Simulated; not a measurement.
# Cost against accuracy in the optics of CeO2, part 2 of 2

Aim: to see which settings the spectrum of CeO2 depends on, and what each costs.

DFT, PBE+U, plane-wave PAW, default files, scalar-relativistic, independent-particle optical response without local fields.

So far, electronic dielectric constant ε∞, mean over x, y and z (by symmetry where fewer were run): step 2 (spectrum) 6.58.

### Step 6. Line shape, Methfessel-Paxton

The broadening is typed; it stands in for lifetimes and for the finite mesh, and it sets peak heights.

This step: DFT, PBE+U, plane-wave PAW, default files, scalar-relativistic, independent-particle optical response without local fields.

Input file input.yaml:

```yaml
crystal:
  lattice:
    - [0.0, 2.70365, 2.70365]
    - [2.70365, 0.0, 2.70365]
    - [2.70365, 2.70365, 0.0]
  atoms:
    - { symbol: Ce, position: [0.0, 0.0, 0.0] }
    - { symbol: O, position: [0.75, 0.75, 0.75] }
    - { symbol: O, position: [0.25, 0.25, 0.25] }
kpoints:
  mp_grid: { grid: [7, 7, 7] }
scf:
  occupations: { method: gaussian, width: 0.02 }
hamiltonian:
  xc: pbe
  pseudopotentials: { kind: paw }
  hubbard: [{ species: Ce, l: f, u_eff: 5 }]
output:
  optics:
    e_range: [0, 40]
    de: 0.05
    sigma: 0.05
    scheme: methfessel_paxton
    nscf_kmesh: { grid: [10, 10, 10] }
    bands: auto
```

Command:

```bash
dft run input.yaml --threads 2 --pin off --max-ram 5120MiB --backend cpu --events-out ev --progress --plain --runs-dir out
```

Numbers of over 12 decimals in the logs are rounded to 6 here.

The log of the run:

```text
[...]
Crystal: 3 atoms, lattice volume = 39.526 Å³
Basis set: ecut = 420 eV, 749 PW (Γ)
Bands: 16, of which v1, the nominal top of the filled ones, is band 12 counted from 1 (11 counted from 0)
[...]
k-points: 20 of 343
[...]
SCF converged after 13 iterations
Free energy (F): -7713.841535 eV
[...]
Fermi energy:    12.778043 eV
[...]
Bands: 22, of which v1, the nominal top of the filled ones, is band 12 counted from 1 (11 counted from 0)
[...]
SCF 2 converged in 4 iterations: F = -7713.841535 eV  dr2 = 4.05e-12
[...]
SCF converged after 17 iterations (13 of them on 16 bands)
Free energy (F): -7713.841535 eV
[...]
Fermi energy:    12.778079 eV
[...]
(head of the table of spectra)
# eps_inf(xx yy zz) = 6.580108 6.580108 6.580108
# eps_inf_bands = all
# eps_inf_summed_bands(xx yy zz) = 6.559661 6.559661 6.559661
# eps_inf_completed(xx yy zz) = 6.580108 6.580108 6.580108
# k_sum = mesh_cells
# eps2_relative_error = 0.0012
# eps_inf_relative_error = 0.0037
# f_sum_n_eff(xx yy zz) = 20.475208 20.475208 20.475208 of n_electrons = 24.000000
# f_sum_n_eff_momentum_only(xx yy zz) = 23.745963 23.745963 23.745963
# n_bands = 60
# n_bands_set_by = photon_energy
# valid_up_to_ev = 47.876696
# evaluated_top_ev = 88.200000
# all_electron_strengths = true
# band_completion = completed
# lanczos_steps = 5
# wanted_up_to_ev = 37.615390
# change_inside_cells = 0.0002 (estimated)
```

Wall time 35 s (2 threads of Arm Neoverse V1, shared host); peak memory 0.76 GiB.

Read-outs, printed or worked out from the files:

| Item | Value |
| --- | --- |
| electronic dielectric constant ε∞, mean over x, y and z (by symmetry where fewer were run) | 6.580 |
| absorption onset, first axis (α over 10⁴ cm⁻¹, or the direct gap if that lies higher) | 2.583 eV |
| main peak of Im epsilon, first axis | 9.671 eV |
| centre of weight of the strongest loss peak in the window | 31.90 eV |
| photocurrent from vertical transitions in a film 500 nm thick on a perfect mirror (two passes), AM1.5G, no front reflection, all carriers collected | 5.139 mA/cm² |
| least direct gap on the mesh | 2.576 eV |
| spectra valid up to | 47.88 eV |
| program's estimate of the k-sum error in Im epsilon | 0.12 % |
| electrons in the f-sum | 20.48 |

The Im ε has structure finer than the step of the table below, so its rows give means over 2.5 eV, whole bins alone (the curve runs from 0 to 40 eV). Peaks (eV: height): base run 3.00: 8.84, 6.10: 4.14, 6.90: 5.05, 9.60: 9.24, 11.40: 6.40, 22.20: 2.79, 24.50: 3.10; line shape, Methfessel-Paxton 3.00: 9.83, 6.10: 4.44, 7.00: 6.18, 8.80: 9.42, 9.70: 10.2, 10.60: 6.28, 11.30: 6.86.

The runs together. Table of Im ε by photon energy; means over each step:

| photon energy (eV) | base run | line shape, Methfessel-Paxton |
| --- | --- | --- |
| 2.5 | 2.73 | 2.73 |
| 5.0 | 3.66 | 3.69 |
| 7.5 | 3.93 | 3.90 |
| 10.0 | 6.47 | 6.49 |
| 12.5 | 2.24 | 2.25 |
| 15.0 | 0.617 | 0.616 |
| 17.5 | 0.974 | 0.968 |
| 20.0 | 2.35 | 2.36 |
| 22.5 | 2.45 | 2.45 |
| 25.0 | 1.83 | 1.83 |
| 27.5 | 1.15 | 1.16 |
| 30.0 | 0.504 | 0.502 |
| 32.5 | 0.342 | 0.342 |
| 35.0 | 0.266 | 0.266 |
| 37.5 | 0.243 | 0.244 |

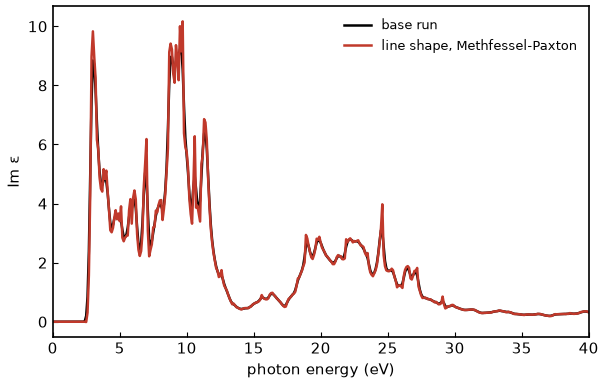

Im ε against photon energy.

ε∞ stays at 6.58, the least direct gap stays at 2.58 eV, the onset stays at 2.58 eV and the main peak goes from 9.55 to 9.67 eV, at 1.8 times the base run's time.

### Step 7. Functional r2SCAN

r2SCAN is a meta-GGA; through the kinetic-energy density it tends to open gaps somewhat over a GGA.

This step: DFT, r2SCAN+U, plane-wave PAW, default files, scalar-relativistic, independent-particle optical response without local fields.

input.yaml, as its differences from that of step 6:

```diff
@@ -14,3 +14,3 @@
 hamiltonian:
-  xc: pbe
+  xc: r2scan
   pseudopotentials: { kind: paw }
@@ -21,4 +21,3 @@
     de: 0.05
-    sigma: 0.05
-    scheme: methfessel_paxton
+    sigma: 0.15
     nscf_kmesh: { grid: [10, 10, 10] }
```

The log of the run:

```text
[...]
Crystal: 3 atoms, lattice volume = 39.526 Å³
Basis set: ecut = 500 eV, 965 PW (Γ), exchange–correlation on 120×120×120 points (64 copies of the dense FFT grid, shifted against one another)
Bands: 16, of which v1, the nominal top of the filled ones, is band 12 counted from 1 (11 counted from 0)
[...]
k-points: 20 of 343
[...]
SCF converged after 11 iterations
Free energy (F): -7730.992252 eV
[...]
Fermi energy:    12.677444 eV
[...]
Bands: 22, of which v1, the nominal top of the filled ones, is band 12 counted from 1 (11 counted from 0)
[...]
SCF 2 converged in 5 iterations: F = -7730.992252 eV  dr2 = 8.94e-12
[...]
SCF converged after 16 iterations (11 of them on 16 bands)
Free energy (F): -7730.992252 eV
[...]
Fermi energy:    12.677459 eV
[...]
(head of the table of spectra)
# eps_inf(xx yy zz) = 5.855910 5.855910 5.855910
# eps_inf_bands = all
# eps_inf_summed_bands(xx yy zz) = 5.836525 5.836525 5.836525
# eps_inf_completed(xx yy zz) = 5.855910 5.855910 5.855910
# k_sum = mesh_cells
# eps2_relative_error = 0.0015
# eps_inf_relative_error = 0.0037
# f_sum_n_eff(xx yy zz) = 21.412696 21.412696 21.412696 of n_electrons = 24.000000
# f_sum_n_eff_momentum_only(xx yy zz) = 22.730606 22.730606 22.730606
# n_bands = 60
# n_bands_set_by = photon_energy
# valid_up_to_ev = 49.465412
# evaluated_top_ev = 92.200000
# all_electron_strengths = true
# band_completion = completed
# lanczos_steps = 5
# wanted_up_to_ev = 37.615390
# change_inside_cells = 0.0001 (estimated)
```

Elapsed: 33 s, on 2 threads; peak memory 0.93 GiB; 64 s of CPU time.

Numbers from this step:

| Quantity | Value |
| --- | --- |
| electronic dielectric constant ε∞, mean over x, y and z (by symmetry where fewer were run) | 5.856 |
| absorption onset, first axis (α over 10⁴ cm⁻¹, or the direct gap if that lies higher) | 2.928 eV |
| main peak of Im epsilon, first axis | 10.10 eV |
| centre of weight of the strongest loss peak in the window | 32.99 eV |
| photocurrent from vertical transitions in a film 500 nm thick on a perfect mirror (two passes), AM1.5G, no front reflection, all carriers collected | 2.263 mA/cm² |
| least direct gap on the mesh | 2.928 eV |
| spectra valid up to | 49.47 eV |
| program's estimate of the k-sum error in Im epsilon | 0.15 % |
| electrons in the f-sum | 21.41 |

The Im ε has structure finer than the step of the table below, so its rows give means over 2.5 eV, whole bins alone (the curve runs from 0 to 40 eV). Peaks (eV: height): base run 3.00: 8.84, 6.10: 4.14, 6.90: 5.05, 9.60: 9.24, 11.40: 6.40, 22.20: 2.79, 24.50: 3.10; functional r2SCAN 3.50: 7.38, 6.50: 3.75, 7.30: 4.81, 10.10: 8.65, 11.20: 4.80, 11.90: 6.22, 23.30: 2.88.

The runs together. Im ε against photon energy; means over each step:

| photon energy (eV) | base run | functional r2SCAN |
| --- | --- | --- |
| 2.5 | 2.73 | 1.67 |
| 5.0 | 3.66 | 3.38 |
| 7.5 | 3.93 | 3.35 |
| 10.0 | 6.47 | 6.35 |
| 12.5 | 2.24 | 3.11 |
| 15.0 | 0.617 | 0.484 |
| 17.5 | 0.974 | 0.710 |
| 20.0 | 2.35 | 1.88 |
| 22.5 | 2.45 | 2.38 |
| 25.0 | 1.83 | 2.17 |
| 27.5 | 1.15 | 1.49 |
| 30.0 | 0.504 | 0.623 |
| 32.5 | 0.342 | 0.409 |
| 35.0 | 0.266 | 0.330 |
| 37.5 | 0.243 | 0.245 |

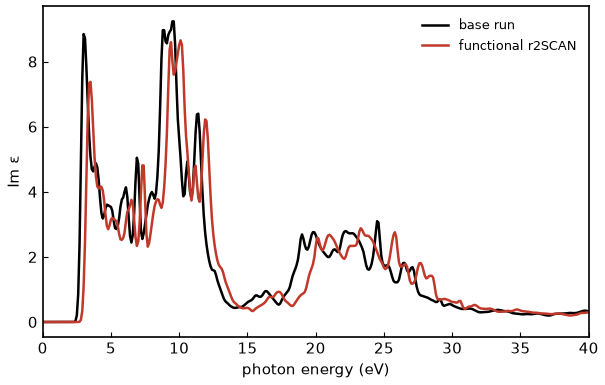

Im ε against photon energy.

ε∞ goes from 6.58 to 5.86, the least direct gap goes from 2.58 to 2.93 eV, the onset goes from 2.58 to 2.93 eV and the main peak goes from 9.55 to 10.1 eV, at 1.7 times the base run's time.

### Step 8. The ladder

Missteps, static runs and runs along another axis are left out of this table.

Times are for 2 threads of Arm Neoverse V1, shared host. The runs compared:

| no. | run | main peak of Im epsilon, first axis (eV) | electronic dielectric constant ε∞, mean over x, y and z (by symmetry where fewer were run) | absorption onset, first axis (α over 10⁴ cm⁻¹, or the direct gap if that lies higher) (eV) | time | memory (GiB) |
| --- | --- | --- | --- | --- | --- | --- |
| 1 | spectrum | 9.550 | 6.582 | 2.576 | 20 s | 0.77 |
| 2 | coarser mesh, 7×7×7 | 9.545 | 6.582 | 2.553 | 15 s | 0.61 |
| 3 | functional LDA | 2.995 | 6.726 | 2.533 | 19 s | 0.78 |
| 4 | line shape, Methfessel-Paxton | 9.671 | 6.580 | 2.583 | 35 s | 0.76 |
| 5 | functional r2SCAN | 10.10 | 5.856 | 2.928 | 33 s | 0.93 |

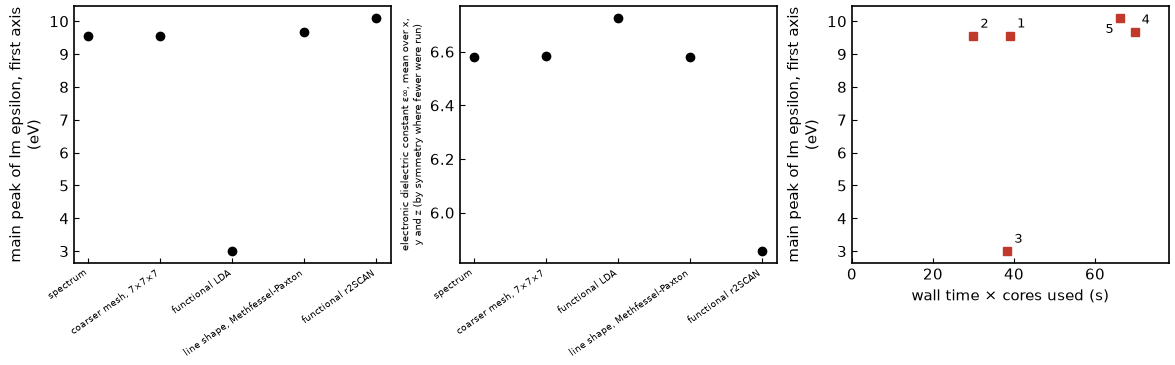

The series as plots; the last panel sets the first result against cost, with the runs numbered as in the table.

### Step 9. Outcome

- electronic dielectric constant ε∞, mean over x, y and z (by symmetry where fewer were run) (independent particles): 6.58
- absorption onset, first axis (α over 10⁴ cm⁻¹, or the direct gap if that lies higher): 2.58 eV
- main peak of Im epsilon, first axis: 9.55 eV
- centre of weight of the strongest loss peak in the window, first axis: 31.9 eV
- photocurrent from vertical transitions in a film 500 nm thick on a perfect mirror (two passes), AM1.5G, no front reflection, all carriers collected: 5.29 mA/cm²

**Reading.** ε∞, missteps apart, moves most in “functional r2SCAN” (-11 %) and “functional LDA” (+2 %). It changes by under 1 % in “line shape, Methfessel-Paxton” and “coarser mesh, 7×7×7”. Lines 0.15 eV wide carry a tail of absorption under the direct gap, past the threshold already at 2.51 eV. Excitons and phonon-assisted transitions are missing, and so are local fields. In the base run ε includes the program's bounded estimate of what the bands above those summed add. Spin-orbit coupling is left out although heavy atoms are present. Besides steps told in other documents, this task had 1 step that the program refused or didn't finish; those not told in a step above aren't shown.

[Logs are printed without paths, hosts, clocks, repeated set-up lines and the standing remarks that a program may print on its own settings, such as how far it seeks lower states.]

[Hosts, paths, dates, database ids (printed as entryN), source tags and the programs' standing remarks are cut or masked in the printed files.]
